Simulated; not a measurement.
# The first electron to leave Dy⁷⁺

Dy⁷⁺ stands in [Kr] 4d10 4f6 5s2 5p5. From which sub-shell is an electron easiest to take? Each removal is a run of its own. The parent's configuration is the lowest that an earlier search found at this level.

Program: a radial shooting solver on a logarithmic mesh, Libxc functionals. Level of theory: scalar-relativistic Kohn-Sham, PBEsol, spin-polarised, spherical densities, finite nucleus; open shells are filled with parallel spins first. These are calculated values, not measurements, unless marked.

5 further runs of the same task are left out: 1 that didn't finish, 4 set aside as unsound or not needed.

### 1 Starting point

| Property | Result |
| --- | --- |
| element | dysprosium (Z = 66) |
| charge | +7 |
| electrons | 59 |
| configuration | [Kr] 4d10 4f6 5s2 5p5 |
| nuclear rms radius | 5.2218 fm |

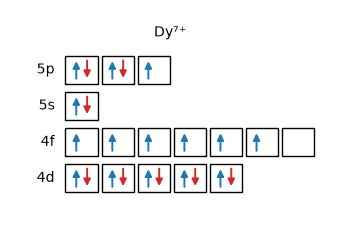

The shells outside the core, filled by Hund's rule for the drawing.

In the logs a row gives level, spin channel, occupation and eigenvalue; Etot, Ekin, Encl (electron-nucleus), Eh (Hartree) and Exc are energies, all in hartree; err is the last residual, it the number of iterations.

### 2 The parent, Dy⁷⁺

From an earlier run at this level the parent has E = -12139.422042 hartree and these outer levels (eV):

| level | occupation | energy (eV) |
| --- | --- | --- |
| 4d up | 5 | -278.18 |
| 4d down | 5 | -271.82 |
| 5s up | 1 | -151.49 |
| 5s down | 1 | -147.65 |
| 4f up | 6 | -123.62 |
| 5p up | 3 | -122.15 |
| 5p down | 2 | -118.92 |
| 4f down | 0 | -117.41 |

### 3 Remove 5p: [Kr] 4d10 4f6 5s2 5p4

Settings of this run:

```text
Z 66
configuration [Kr] 4d10 4f6 5s2 5p4
relativity scalar-relativistic
functional pbe_sol,pbe_sol
spin polarised
nucleus finite rms 5.2218 fm
c 137.035999084
```

The program printed:

```text
1s      1   1.0000       -1976.11826929
2s      1   1.0000        -333.58114916
2p      1   3.0000        -296.65190817
3s      1   1.0000         -78.57994969
3p      1   3.0000         -67.24054871
3d      1   5.0000         -52.62216770
4s      1   1.0000         -19.87082648
4p      1   3.0000         -16.09851227
4d      1   5.0000         -10.95342703
4f      1   6.0000          -5.26488442
5s      1   1.0000          -6.23481584
5p      1   3.0000          -5.13153014
1s      2   1.0000       -1976.11016546
2s      2   1.0000        -333.57318139
2p      2   3.0000        -296.64249930
3s      2   1.0000         -78.45841581
3p      2   3.0000         -67.11876307
3d      2   5.0000         -52.52710617
4s      2   1.0000         -19.62061175
4p      2   3.0000         -15.85203940
4d      2   5.0000         -10.70880274
4f      2   0.0000          -5.01747910
5s      2   1.0000          -6.03848536
5p      2   1.0000          -4.95432255
Etot -12134.762195571082
Ekin 13090.573012613591
Encl -29393.471573553426
Eh 4422.103650335588
Exc -253.9672849668358
err 1.5880993731033867e-09
it 15
```

E − E(parent) = 126.80 eV.

### 4 Remove 4f: [Kr] 4d10 4f5 5s2 5p5

Settings of this run:

```text
Z 66
configuration [Kr] 4d10 4f5 5s2 5p5
relativity scalar-relativistic
functional pbe_sol,pbe_sol
spin polarised
nucleus finite rms 5.2218 fm
c 137.035999084
```

The program printed:

```text
1s      1   1.0000       -1976.41464628
2s      1   1.0000        -333.93429643
2p      1   3.0000        -296.99678244
3s      1   1.0000         -78.99003500
3p      1   3.0000         -67.64885762
3d      1   5.0000         -53.02752276
4s      1   1.0000         -20.20562935
4p      1   3.0000         -16.41923517
4d      1   5.0000         -11.25555644
4f      1   5.0000          -5.53960458
5s      1   1.0000          -6.32895466
5p      1   3.0000          -5.20529489
1s      2   1.0000       -1976.41043889
2s      2   1.0000        -333.92880403
2p      2   3.0000        -296.99091648
3s      2   1.0000         -78.88533979
3p      2   3.0000         -67.54425751
3d      2   5.0000         -52.94629866
4s      2   1.0000         -19.99325504
4p      2   3.0000         -16.21089485
4d      2   5.0000         -11.05070783
4f      2   0.0000          -5.33643458
5s      2   1.0000          -6.20268889
5p      2   2.0000          -5.09686138
Etot -12134.384158296645
Ekin 13090.54576254619
Encl -29374.52459476183
Eh 4402.850387295241
Exc -253.25571337624478
err 5.767088328247364e-09
it 14
```

E − E(parent) = 137.09 eV.

### 5 Remove 5s: [Kr] 4d10 4f6 5s1 5p5

Settings of this run:

```text
Z 66
configuration [Kr] 4d10 4f6 5s1 5p5
relativity scalar-relativistic
functional pbe_sol,pbe_sol
spin polarised
nucleus finite rms 5.2218 fm
c 137.035999084
```

The program printed:

```text
1s      1   1.0000       -1976.17160732
2s      1   1.0000        -333.63420528
2p      1   3.0000        -296.70364248
3s      1   1.0000         -78.63371672
3p      1   3.0000         -67.29404352
3d      1   5.0000         -52.67575543
4s      1   1.0000         -19.92419865
4p      1   3.0000         -16.15164750
4d      1   5.0000         -11.00598022
4f      1   6.0000          -5.31467300
5s      1   1.0000          -6.26654071
5p      1   3.0000          -5.15779730
1s      2   1.0000       -1976.16200352
2s      2   1.0000        -333.62499772
2p      2   3.0000        -296.69419623
3s      2   1.0000         -78.51065161
3p      2   3.0000         -67.17105807
3d      2   5.0000         -52.57968768
4s      2   1.0000         -19.67138139
4p      2   3.0000         -15.90193808
4d      2   5.0000         -10.75684711
4f      2   0.0000          -5.06174244
5s      2   0.0000          -6.06750483
5p      2   2.0000          -4.98315719
Etot -12133.67795887634
Ekin 13089.136868444404
Encl -29388.13961237408
Eh 4419.223307124407
Exc -253.89852207106878
err 6.380482539938374e-09
it 14
```

E − E(parent) = 156.30 eV.

### 6 Remove 4d: [Kr] 4d9 4f6 5s2 5p5

Settings of this run:

```text
Z 66
configuration [Kr] 4d9 4f6 5s2 5p5
relativity scalar-relativistic
functional pbe_sol,pbe_sol
spin polarised
nucleus finite rms 5.2218 fm
c 137.035999084
```

The program printed:

```text
1s      1   1.0000       -1976.65865128
2s      1   1.0000        -334.15681559
2p      1   3.0000        -297.22634487
3s      1   1.0000         -79.07857678
3p      1   3.0000         -67.74016353
3d      1   5.0000         -53.13681197
4s      1   1.0000         -20.28895905
4p      1   3.0000         -16.50068277
4d      1   5.0000         -11.33446039
4f      1   6.0000          -5.60218114
5s      1   1.0000          -6.35204144
5p      1   3.0000          -5.22315735
1s      2   1.0000       -1976.65382346
2s      2   1.0000        -334.12787862
2p      2   3.0000        -297.20163262
3s      2   1.0000         -78.94163816
3p      2   3.0000         -67.60224655
3d      2   5.0000         -53.02078812
4s      2   1.0000         -19.98050090
4p      2   3.0000         -16.19828942
4d      2   4.0000         -11.03879046
4f      2   0.0000          -5.31890373
5s      2   1.0000          -6.19812668
5p      2   2.0000          -5.09409275
Etot -12128.919034989545
Ekin 13084.979750311219
Encl -29358.741147732086
Eh 4398.096624492222
Exc -253.2542620608993
err 7.746995822241543e-09
it 14
```

E − E(parent) = 285.80 eV.

### 7 Summary of results

| case | final configuration | Δ-SCF (eV) | −ε of the level emptied (eV) |
| --- | --- | --- | --- |
| remove 5p | [Kr] 4d10 4f6 5s2 5p4 | 126.80 | 118.92 |
| remove 4f | [Kr] 4d10 4f5 5s2 5p5 | 137.09 | 123.62 |
| remove 5s | [Kr] 4d10 4f6 5s1 5p5 | 156.30 | 147.65 |
| remove 4d | [Kr] 4d9 4f6 5s2 5p5 | 285.80 | 271.82 |

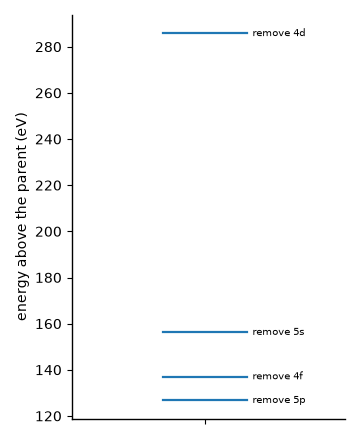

Cost of each removal (blue) and rearrangement (red).

What this shows: Removal from 5p costs least (126.80 eV), ahead of 4f (137.09 eV). 5p is also the highest occupied level of the parent. NIST lists 127 eV (theoretical); its ground configuration differs from the one found lowest here for the parent and the ion. Open shells are spherical and high-spin; term and fine-structure splittings are not resolved. Spin-orbit splitting is averaged out at the scalar-relativistic level.

Cost: 5 timed runs behind this needed 0.29 to 0.31 s of wall time each (median 0.3 s), on one thread (processor not recorded).
